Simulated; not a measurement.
**C2H5ClF2Si: trial inputs and their diagnosis**

Aim: try 3 inputs for C2H5ClF2Si as typed, read how each ends, and find what has to change.

Computed with an electronic-structure code, Gaussian basis. Level: the settings change from run to run.

## Step 1: The relaxed structure

The structure was relaxed beforehand with PBE0-D4 in a triple-zeta def2 set.

SMILES `FC[SiH](F)CCl`, 11 atoms, charge 0, spin multiplicity 1.

Atoms are counted from 1 here; the program's logs count them from 0.

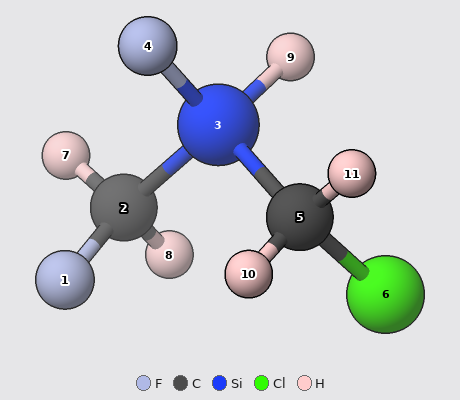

The geometry (fluorine light blue, carbon dark grey, silicon blue, chlorine green, hydrogen pink); atoms are numbered from 1 in the order of the file.

## Step 2: Attempt 1

in.yaml

```yaml
crystal:
  periodic: [false, false, false]
  atoms:
    - {symbol: F, position_ang: [-2.303923, -2.366538, 2.430769]}
    - {symbol: C, position_ang: [-2.728056, -1.097281, 0.165278]}
    - {symbol: Si, position_ang: [-0.275801, 1.438762, -0.271993]}
    - {symbol: F, position_ang: [-0.700526, 3.589491, 1.813252]}
    - {symbol: C, position_ang: [2.953623, 0.077879, 0.183937]}
    - {symbol: Cl, position_ang: [3.420611, -2.100369, -2.356600]}
    - {symbol: H, position_ang: [-4.638155, -0.300917, 0.214409]}
    - {symbol: H, position_ang: [-2.651011, -2.473075, -1.378361]}
    - {symbol: H, position_ang: [-0.522936, 2.600563, -2.806991]}
    - {symbol: H, position_ang: [3.120178, -0.966287, 1.951503]}
    - {symbol: H, position_ang: [4.449583, 1.490056, 0.093727]}
basis:
  gaussian: {orbitals: STO-3G}
magnetization: {spin_polarized: true, initial_magnetization: 0}
hamiltonian: {xc: {name: HF}}
correlation: {method: rpa, electrons: all}
```

Command:

```bash
$ dft run in.yaml --threads 4 --pin off --events-out ev --progress --plain --max-ram 10444MiB
```

The program printed:

```text
Functional definition: HF
  name "HF"
  cite "Fock, Z. Phys. 61, 126 (1930) doi:10.1007/BF01340294"
  parent pbe
  exchange = exact_x
  correlation = 0
500 factors; integrals over basis functions are off by at most 3.5e-5 eV
mean field evaluation 1: about -27497.2123 eV, gradient 3.2e1 eV
mean field evaluation 2: about -27497.2551 eV, gradient 3.2e1 eV
mean field evaluation 4: about -27416.4483 eV, gradient 5.7e1 eV
mean field evaluation 8: about -27515.9635 eV, gradient 1.6e1 eV
mean field evaluation 16: about -27531.7744 eV, gradient 8.6e0 eV
mean field evaluation 32: about -27558.2528 eV, gradient 6.2e-2 eV
mean field evaluation 64: about -27516.4595 eV, gradient 1.7e1 eV
mean field evaluation 96: about -27557.5616 eV, gradient 9.8e-4 eV
mean field evaluation 128: about -27558.2455 eV, gradient 9.1e-3 eV
mean field evaluation 160: about -27558.2555 eV, gradient 3.2e-3 eV
mean field evaluation 192: about -27558.2557 eV, gradient 2.9e-2 eV
mean field evaluation 224: about -27558.0272 eV, gradient 3.7e-1 eV
mean field evaluation 256: about -27558.1392 eV, gradient 2.1e-1 eV
mean field evaluation 288: about -27558.2540 eV, gradient 1.8e-2 eV
mean field evaluation 320: about -27558.2526 eV, gradient 7.8e-4 eV
mean field evaluation 352: about -27527.1513 eV, gradient 1.7e1 eV
mean field evaluation 384: about -27542.4019 eV, gradient 5.7e0 eV
mean field evaluation 416: about -27558.2397 eV, gradient 7.3e-6 eV
mean field -27558.25591652 eV, -1012.7472252752 hartree, gradient 6.9e-10 eV, S^2 6.382465; 13 other end points of the search recorded, 0 dependent functions left out
reference -27558.25591652 eV, -1012.7472252752 hartree; 33, 33 occupied and 10, 10 virtual orbitals, 500 factors
Total energy: -27560.95227223 eV, -1012.8463145202 hartree
```

It took 10 s on 4 threads of Intel Xeon Platinum 8488C, shared host.

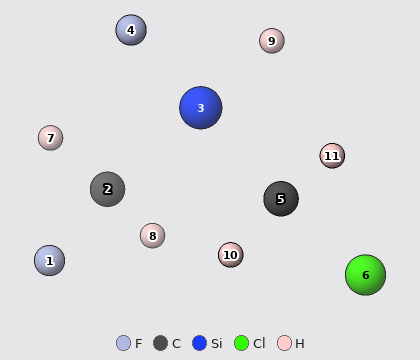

The geometry of this input.

**Diagnosis.** The run converged, but a converged run isn't a right one. The coordinates are in bohr but typed as ångström. The shortest distance is 2.06 Å (C5–H11), against 1.09 Å in the relaxed molecule. Its energy is no property of the relaxed molecule. To mend it, take the coordinates from the file in ångström.

## Step 3: Attempt 2

in.yaml

```yaml
crystal:
  periodic: [false, false, false]
  atoms:
    - {symbol: F, position_ang: [-1.291638, -1.266249, 1.299333]}
    - {symbol: C, position_ang: [-1.418065, -0.599633, 0.081150]}
    - {symbol: Si, position_ang: [-0.191877, 0.792248, -0.132159]}
    - {symbol: D, position_ang: [-0.386269, 1.870677, 0.953932]}
    - {symbol: C, position_ang: [1.550746, 0.070036, 0.090012]}
    - {symbol: Cl, position_ang: [1.822402, -1.146288, -1.296956]}
    - {symbol: H, position_ang: [-2.471677, -0.107784, 0.089862]}
    - {symbol: H, position_ang: [-1.321589, -1.361023, -0.702561]}
    - {symbol: H, position_ang: [-0.256460, 1.394039, -1.469574]}
    - {symbol: H, position_ang: [1.686137, -0.465995, 1.034639]}
    - {symbol: H, position_ang: [2.325177, 0.776783, 0.047440]}
basis:
  gaussian: {orbitals: "6-31G*", nuclear_model: gaussian}
hamiltonian: {xc: {name: HF}}
output: {forces: true}
```

Same command.

The program printed:

```text
Error: YAML parse error: error: line 7 column 16: `D` is not an element symbol (H … Og, case-exact)
 --> <input>:7:16
  |
5 |     - {symbol: C, position_ang: [-1.418065, -0.599633, 0.081150]}
6 |     - {symbol: Si, position_ang: [-0.191877, 0.792248, -0.132159]}
7 |     - {symbol: D, position_ang: [-0.386269, 1.870677, 0.953932]}
  |                ^ `D` is not an element symbol (H … Og, case-exact)
8 |     - {symbol: C, position_ang: [1.550746, 0.070036, 0.090012]}
9 |     - {symbol: Cl, position_ang: [1.822402, -1.146288, -1.296956]}
  |
```

It took 0.05 s on 4 threads of Intel Xeon Platinum 8488C, shared host.

Diagnosis: The program refused the input. An element symbol is wrong. Its coordinates are also moved off the relaxed structure (shortest distance 1.05 Å, against 1.09 Å), and have to be restored too. To mend it, correct the symbol.

## Step 4: Attempt 3

in.yaml

```yaml
crystal:
  periodic: [false, false, false]
  atoms:
    - {symbol: F, position_ang: [-1.219183, -1.252318, 1.286307]}
    - {symbol: C, position_ang: [-1.443625, -0.580656, 0.087461]}
    - {symbol: Si, position_ang: [-0.145948, 0.761360, -0.143932]}
    - {symbol: F, position_ang: [-0.370702, 1.899476, 0.959531]}
    - {symbol: C, position_ang: [1.562989, 0.041212, 0.097335]}
    - {symbol: Cl, position_ang: [1.810109, -1.111467, -1.247059]}
    - {symbol: H, position_ang: [-2.454405, -0.159238, 0.113460]}
    - {symbol: H, position_ang: [-1.402854, -1.308694, -0.729397]}
    - {symbol: H, position_ang: [-0.276726, 1.376158, -1.485395]}
    - {symbol: H, position_ang: [1.651126, -0.511337, 1.032690]}
    - {symbol: H, position_ang: [2.354617, 0.788503, 0.049598]}
basis:
  gaussian: {orbitals: 6-31G}
magnetization: {spin_polarized: true, initial_magnetization: 0}
hamiltonian: {xc: {name: revPBE}, dispersion: d4}
smearing: {width: 0.1}
```

Launched as before.

The program printed:

```text
Error: YAML parse error: error: line 19 column 1: unknown field `smearing`, expected one of crystal, accuracy, basis, kpoints, hamiltonian, magnetization, projection, total_charge, correlation, batch, efield, external_charges, scf, relax, neb, saddle, md, ramp, phonons, dielectric, real_time, elastic, magnetic_configurations, gw, evaluate, workflow, output, checkpoint, execution
  --> <input>:19:1
   |
17 | magnetization: {spin_polarized: true, initial_magnetization: 0}
18 | hamiltonian: {xc: {name: revPBE}, dispersion: d4}
19 | smearing: {width: 0.1}
   | ^ unknown field `smearing`, expected one of crystal, accuracy, basis, kpoints, hamiltonian, magnetization, projection, total_charge, correlation, batch, efield, external_charges, scf, relax, neb, saddle, md, ramp, phonons, dielectric, real_time, elastic, magnetic_configurations, gw, evaluate, workflow, output, checkpoint, execution
```

It took 0.05 s on 4 threads of Intel Xeon Platinum 8488C, shared host.

**Diagnosis.** Refused before any calculation. The input holds a key that doesn't belong there. Cure: remove the key, or spell it as the input reference has it.

## Step 5: How the tries ended

| attempt | level | ended | cause | time |
| --- | --- | --- | --- | --- |
| 1 | RPA/STO-3G | converged | the coordinates are in bohr but typed as ångström | 10 s |
| 2 | HF/6-31G* | refused | an element symbol is wrong | 0.05 s |
| 3 | revPBE/6-31G | refused | the input holds a key that doesn't belong there | 0.05 s |

1 converged, 2 refused. A refusal costs next to no computing time. The dangerous case is the input that converges on a wrong geometry, charge, spin, basis or grid: often only a look at the input shows it.
